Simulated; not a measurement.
# Bi2Te2PbS2 (R-3m): the gap under strain at three levels, part 4 of 4

Wanted: gap changes of Bi2Te2PbS2 (R-3m) under several strains (per length; ions relaxed at each).

A semilocal functional, HSE06 and G0W0, plane waves, PAW. Known limits of the many-body steps: not at the basis limit; model gap, bands may invert with spin-orbit coupling; mesh may overstate the screening; no spin-orbit coupling.

So far. Step 20 (Biaxial in xy -2.0 %: G0W0): The gap on the mesh goes from 0.34 eV to 0.63 eV, a correction of +0.29 eV. The program marks an edge row as in doubt. Between the two edge states, bare exchange in place of the xc potential would open the gap by 2.84 eV, and correlation takes back 2.56 eV. Step 21 (Biaxial in xy -2.0 %: HSE06): The gap stands +0.38 eV against PBE.

## 22. Uniaxial along x -2.0 %: relaxing the ions

This step: DFT, PBE, plane waves, PAW; PAW set soft_1.

The cell differs from the one that the last finished run ended in (α 17.6 → 17.9°, β 17.6 → 17.9°; other edges change by under 0.2 %).

Input file input.yaml:

```yaml
crystal:
  lattice:
    - [2.092349, 1.2326716922, 13.4709566667]
    - [-2.092349, 1.2326716922, 13.4709566667]
    - [0.0, -2.4653433845, 13.4709566667]
  atoms:
    - { symbol: Bi, position: [0.5814770146, 0.5814770146, 0.5814770146] }
    - { symbol: Bi, position: [0.4185229854, 0.4185229854, 0.4185229854] }
    - { symbol: Te, position: [0.8705969338, 0.8705969338, 0.8705969338] }
    - { symbol: Te, position: [0.1294030662, 0.1294030662, 0.1294030662] }
    - { symbol: Pb, position: [0.0, 0.0, 0.0] }
    - { symbol: S, position: [0.2914158069, 0.2914158069, 0.2914158069] }
    - { symbol: S, position: [0.7085841931, 0.7085841931, 0.7085841931] }
kpoints:
  mp_grid: { grid: [6, 6, 6] }
hamiltonian:
  xc: pbe
  pseudopotentials: { kind: paw, paw: { folder: soft_1 } }
scf:
  occupations: { method: fermi_dirac, width: 0.02 }
relax:
  f_tol: 0.01
```

The run is started by

```
$ dft run input.yaml --threads 2 --pin off --max-ram 92160MiB --backend cuda --events-out ev --progress --plain --runs-dir out --devices 1 --max-vram 13GiB
```

Numbers of over 12 decimals in the logs are rounded to 6 here.

The program printed:

```text
[...]
GPUs: using 1 of 1 available (devices: 1).
[...]
GPU FFT provider: cuFFT
GPU libraries: cuBLAS 13.8.2, cuFFT 12.4.0, cuSOLVER 12.3.4
Crystal: 7 atoms, lattice volume = 208.464 Å³
Basis set: ecut = 420 eV, 4027 PW (Γ), FFT grids on a1−a2, a1−a3, a1, exchange–correlation on 60×60×192 points (8 copies of the dense FFT grid, shifted against one another)
[...]
F+E_penalty+E_count = -52474.02608221 eV   max|allowed force component| = 1.931e-3 eV/Å
  atoms:
    - { symbol: Bi, position: [0.579493, 0.579493, 0.584207] }
    - { symbol: Bi, position: [0.420507, 0.420507, 0.415793] }
    - { symbol: Te, position: [0.865918, 0.865918, 0.877533] }
    - { symbol: Te, position: [0.134082, 0.134082, 0.122467] }
[...]
- { symbol: S, position: [0.290326, 0.290326, 0.292945] }
    - { symbol: S, position: [0.709674, 0.709674, 0.707055] }
[key lines of the parts left out:]
SCF converged after 6 iterations
Free energy (F): -52474.026082 eV
Fermi energy:    8.946216 eV
```

Wall time 51 s (1 × NVIDIA H100 80GB HBM3 (shared by 6 runs) with 2 threads of AMD EPYC 7R13 (Zen 3), shared host); peak memory 1 GiB; 90 s of CPU time.

The steps of the relaxation:

| step | energy less that of the first step (eV) | largest force component (eV/Å) |
| --- | --- | --- |
| 1 | 0.0000 | 0.1281 |
| 2 | -0.0010 | 0.1264 |
| 3 | -0.0048 | 0.0132 |
| 4 | -0.0050 | 0.0100 |
| 5 | -0.0050 | 0.0019 |

The run keeps the 4 symmetry operations that it works with, so distortions that break them were not tested.

The atoms that moved most (Å):

| atom | dx | dy | dz | length |
| --- | --- | --- | --- | --- |
| Te4 | 0.000 | 0.029 | 0.033 | 0.043 |
| Te3 | 0.000 | -0.029 | -0.033 | 0.043 |
| Bi2 | 0.000 | 0.012 | 0.017 | 0.020 |
| Bi1 | 0.000 | -0.012 | -0.017 | 0.020 |
| S7 | 0.000 | 0.006 | 0.009 | 0.011 |
| S6 | 0.000 | -0.006 | -0.009 | 0.011 |

## 23. Uniaxial along x -2.0 %: PBE

Input file input.yaml:

```yaml
crystal:
  lattice:
    - [2.092349, 1.2326716922, 13.4709566667]
    - [-2.092349, 1.2326716922, 13.4709566667]
    - [0.0, -2.4653433845, 13.4709566667]
  atoms:
    - { symbol: Bi, position: [0.5794925049, 0.5794925049, 0.5842065776] }
    - { symbol: Bi, position: [0.4205074951, 0.4205074951, 0.4157934224] }
    - { symbol: Te, position: [0.8659175713, 0.8659175713, 0.8775329561] }
    - { symbol: Te, position: [0.1340824287, 0.1340824287, 0.1224670439] }
    - { symbol: Pb, position: [0.0, 0.0, 0.0] }
    - { symbol: S, position: [0.2903256104, 0.2903256104, 0.2929452992] }
    - { symbol: S, position: [0.7096743896, 0.7096743896, 0.7070547008] }
kpoints:
  mp_grid: { grid: [6, 6, 6] }
  band_path:
    path:
      - [0.0, 0.0, 0.0]
      - [0.5, 0.5, 0.5]
      - [0.82775112, 0.17224888, 0.5]
      - [0.5, -0.17224888, 0.17224888]
      - [0.5, 0.0, 0.0]
      - [0.33612444, -0.33612444, 0.0]
      - [0.66387556, 0.0, 0.33612444]
      - [0.5, 0.0, 0.5]
    npoints: 1
hamiltonian:
  xc: pbe
  pseudopotentials: { kind: paw, paw: { folder: soft_1 } }
scf:
  occupations: { method: fermi_dirac, width: 0.02 }
  n_extra_bands: 6
output:
  eigenvalues: true
  forces: true
  stress: true
```

The program printed:

```text
[...]
GPUs: using 1 of 1 available (devices: 1).
[...]
GPU FFT provider: cuFFT
GPU libraries: cuBLAS 13.8.2, cuFFT 12.4.0, cuSOLVER 12.3.4
Crystal: 7 atoms, lattice volume = 208.464 Å³
Basis set: ecut = 420 eV, 4027 PW (Γ), FFT grids on a1−a2, a1−a3, a1, exchange–correlation on 60×60×192 points (8 copies of the dense FFT grid, shifted against one another)
[...]
k-point 0: bands = [... 40 lower, 7.8158, 7.8952, 7.9767, 8.2962, 9.6233, 10.0617, 10.3238, 10.3906, ... 2 higher]
  k-point 1: bands = [... 40 lower, 7.5256, 7.8702, 7.8981, 8.4648, 9.8231, 10.5030, 10.5213, 10.9407, ... 2 higher]
  k-point 2: bands = [... 40 lower, 7.3167, 7.4233, 7.4490, 8.0002, 10.2894, 10.6741, 10.9762, 11.3750, ... 2 higher]
  k-point 67: bands = [... 40 lower, 7.7507, 7.8748, 8.0311, 8.7827, 9.1097, 10.0933, 10.1502, 10.3288, ... 2 higher]
[key lines of the parts left out:]
SCF converged after 9 iterations
Free energy (F): -52474.026082 eV
Fermi energy:    8.946211 eV
P = ⅓ Tr σ = 1.8020 GPa (18.020 kbar)
```

Elapsed: 15 s, on 1 × NVIDIA H100 80GB HBM3 (shared by 6 runs) with 2 threads; peak memory 1 GiB.

Numbers from this step:

* pressure: 1.802 GPa
* gap: 0.3271 eV
* valence top at: T
* conduction bottom at: T
* least direct gap: 0.3271 eV

The gap is direct, at (0.500, 0.500, 0.500).

## 24. Uniaxial along x -2.0 %: G0W0

This step: G0W0 on PBE, plane waves, PAW; PAW set soft_1.

input.yaml, the sections that differ from step 23:

```yaml
kpoints:
  mp_grid: { grid: [4, 4, 4] }
scf:
  occupations: { method: fixed }
gw:
  n_empty_bands: 800
  ecut_chi: 140
  qp_bands: [v2, c2]
  qp_kpoints: band_edges
  screening: { model: contour_deformation }
# crystal, hamiltonian: as in step 23
# output: removed
```

The program printed:

```text
GPUs: using 1 of 1 available (devices: 1).
[...]
GPU FFT provider: cuFFT
GPU libraries: cuBLAS 13.8.2, cuFFT 12.4.0, cuSOLVER 12.3.4
Crystal: 7 atoms, lattice volume = 208.464 Å³
Basis set: ecut = 420 eV, 4027 PW (Γ)
Bands: 53, of which v1, the nominal top of the filled ones, is band 44 counted from 1 (43 counted from 0)
Symmetry: 4 space group operations
[...]
k-points: 24 of 64
[...]
11    44      8.5205   -14.2797    -0.2282   -14.1126  0.7686     8.1591     8.1251  root ?
[...]
23    43      8.0377   -15.8135     1.1238   -14.2105  0.7559     7.5346     7.5585  root
    23    44      8.7810   -15.2218    -0.1809   -14.9903  0.7730     8.3909     8.3686  root
    23    45      9.1099    -9.5759    -2.7924   -12.2473  0.7946     8.9884     8.9890  root
    23    46     10.0947    -9.5751    -3.3528   -12.8829  0.7777    10.0497    10.0497  root
[key lines of the parts left out:]
SCF converged after 9 iterations
Free energy (F): -52474.030309 eV
Fermi energy:    8.780995 eV
```

It took 6.8 min on 1 × NVIDIA H100 80GB HBM3 (shared by 6 runs) with 2 threads; peak memory 5.1 GiB; 12 min of CPU time.

Numbers from this step:

```
bands summed                                 : 844
RPA ε∞ on this mesh (eigenvalues)            : 20.66, 20.85, 34.57
plane waves in the screening matrix          : 761
G0W0 gap on the mesh                         : 0.6204 eV
k of the valence top                         : -0.5, -0.5, -0.5
k of the conduction bottom                   : -0.5, -0.5, -0.5
starting gap on the mesh                     : 0.3289 eV
least direct G0W0 gap on the computed points : 0.6204 eV
```

The gap on the mesh goes from 0.33 eV to 0.62 eV, a correction of +0.29 eV. Between the two edge states, bare exchange in place of the xc potential would open the gap by 2.90 eV, and correlation takes back 2.61 eV.

## 25. Uniaxial along x -2.0 %: HSE06

This step: DFT, HSE06, plane waves, PAW; PAW set soft_1.

Changes to input.yaml since step 24:

```diff
@@ -15,4 +15,15 @@
   mp_grid: { grid: [4, 4, 4] }
+  band_path:
+    path:
+      - [0.0, 0.0, 0.0]
+      - [0.5, 0.5, 0.5]
+      - [0.82775112, 0.17224888, 0.5]
+      - [0.5, -0.17224888, 0.17224888]
+      - [0.5, 0.0, 0.0]
+      - [0.33612444, -0.33612444, 0.0]
+      - [0.66387556, 0.0, 0.33612444]
+      - [0.5, 0.0, 0.5]
+    npoints: 1
 hamiltonian:
-  xc: pbe
+  xc: hse06
   pseudopotentials: { kind: paw, paw: { folder: soft_1 } }
@@ -20,7 +31,4 @@
   occupations: { method: fixed }
-gw:
-  n_empty_bands: 800
-  ecut_chi: 140
-  qp_bands: [v2, c2]
-  qp_kpoints: band_edges
-  screening: { model: contour_deformation }
+  n_extra_bands: 6
+output:
+  eigenvalues: true
```

The program printed:

```text
[...]
GPUs: using 1 of 1 available (devices: 1).
[...]
GPU FFT provider: cuFFT
GPU libraries: cuBLAS 13.8.2, cuFFT 12.4.0, cuSOLVER 12.3.4
Crystal: 7 atoms, lattice volume = 208.464 Å³
Basis set: ecut = 420 eV, 4027 PW (Γ), FFT grids on a1−a2, a1−a3, a1
Bands: 50, of which v1, the nominal top of the filled ones, is band 44 counted from 1 (43 counted from 0)
Symmetry: 4 space group operations
[...]
k-points: 24 of 64
[...]
Fermi energy:    8.518684 eV
[...]
--- Band table (eV; the first three rows and the last of 24) ---
  k-point 0: bands = [... 40 lower, 7.3828, 7.5517, 7.5777, 8.0643, 9.7036, 10.2137, 10.4742, 10.5407, ... 2 higher]
  k-point 1: bands = [... 40 lower, 6.8981, 7.1826, 7.3901, 7.9112, 10.2920, 10.5341, 10.9441, 11.6268, ... 2 higher]
  k-point 2: bands = [... 40 lower, 6.7125, 6.7179, 6.9457, 7.5497, 10.1777, 10.7769, 11.0751, 11.3435, ... 2 higher]
  k-point 23: bands = [... 40 lower, 7.2994, 7.4344, 7.5994, 8.5187, 9.2328, 10.2247, 10.2802, 10.5040, ... 2 higher]
[key lines of the parts left out:]
Free energy (F): -52494.423077 eV
```

Elapsed: 79 s, on 1 × NVIDIA H100 80GB HBM3 (shared by 6 runs) with 2 threads; peak memory 2.4 GiB; 90 s of CPU time.

This step gave:

* gap: 0.7141 eV
* valence top at: T
* conduction bottom at: T
* least direct gap: 0.7141 eV

The gap stands +0.39 eV against PBE.

## 26. Gaps under strain

Gaps in eV; G0W0 is the start's gap plus the shift on one mesh and one count of bands for all cells.

| strain | PBE | G0W0@PBE | HSE06 | change, PBE | change, G0W0@PBE | change, HSE06 |
| --- | --- | --- | --- | --- | --- | --- |
| unstrained | 0.34 | 0.63 | 0.74 | - | - | - |
| hydrostatic +0.5 % | 0.37 | 0.67 | 0.78 | +0.032 | +0.031 | +0.040 |
| hydrostatic -1.0 % | 0.28 | 0.57 | 0.65 | −0.063 | −0.061 | −0.082 |
| uniaxial along z -3.0 % | 0.15 | 0.41 | 0.51 | −0.189 | −0.227 | −0.226 |
| biaxial in xy -2.0 % | 0.34 | 0.63 | 0.72 | +0.003 | −0.003 | −0.012 |
| uniaxial along x -2.0 % | 0.33 | 0.62 | 0.71 | −0.013 | −0.014 | −0.022 |

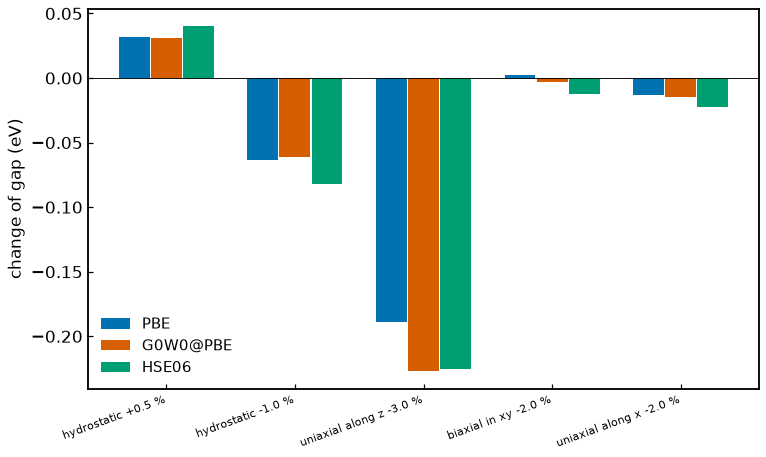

Change of the gap for each strain and level.

## 27. Outcome

* unstrained: PBE 0.34, G0W0@PBE 0.63, HSE06 0.74 eV
* hydrostatic +0.5 %: PBE 0.37, G0W0@PBE 0.67, HSE06 0.78 eV
* hydrostatic -1.0 %: PBE 0.28, G0W0@PBE 0.57, HSE06 0.65 eV
* uniaxial along z -3.0 %: PBE 0.15, G0W0@PBE 0.41, HSE06 0.51 eV
* biaxial in xy -2.0 %: PBE 0.34, G0W0@PBE 0.63, HSE06 0.72 eV
* uniaxial along x -2.0 %: PBE 0.33, G0W0@PBE 0.62, HSE06 0.71 eV

**Reading.** Hydrostatic +0.5 %: the G0W0@PBE gap changes by +0.03 eV. Hydrostatic -1.0 %: the G0W0@PBE gap changes by −0.06 eV. Uniaxial along z -3.0 %: the G0W0@PBE gap changes by −0.23 eV. Biaxial in xy -2.0 %: the G0W0@PBE gap changes by under 0.03 eV, which these settings can't resolve. The slope for hydrostatic strain is +0.061 eV for each per cent, between hydrostatic -1.0 % and hydrostatic +0.5 %. The slope for uniaxial z strain is +0.076 eV for each per cent, between uniaxial along z -3.0 % and unstrained. PBE misses the unstrained G0W0@PBE gap by −0.29 eV but its changes by 0.038 eV at most. HSE06 misses the unstrained G0W0@PBE gap by +0.10 eV but its changes by 0.021 eV at most. Levels are read on the mesh, at the zone's corners and at the band edges found on the unstrained path, so a valley that moves off them is missed. The count of screening plane waves jumps between cells, which leaves noise of a few hundredths of an eV in G0W0. Where an edge is built on 6p states of lead, bismuth or thallium, scalar-relativistic gaps usually stand too wide, by a few tenths to over one eV. With atoms this heavy and so narrow a gap, spin-orbit coupling can invert the bands. These scalar-relativistic gaps are then model values, not to be set against experiment, and a spin-orbit change taken from DFT can't simply be added. For the PBE start: The RPA ε∞ on this mesh reaches over 25; with a narrow direct gap a coarse mesh can overstate it, and the correction is then too small. The program marks a band-edge row as in doubt, so the gap is less sure than its digits.

[Paths, hosts, dates, memory and timing lines, banners, echoed tables and standing remarks are left out of the program output.]

[Logs are printed without paths, hosts, clocks, repeated set-up lines and the standing remarks that a program may print on its own settings, such as how far it seeks lower states.]

[Runs of the session that timed out or met a known fault of the program may be left out.]

[Cells called generated may have been cut or substituted from an entry of the Crystallography Open Database or the Materials Project.]

[Hosts, paths, dates, database ids (printed as entryN), source tags and the programs' standing remarks are cut or masked in the printed files.]
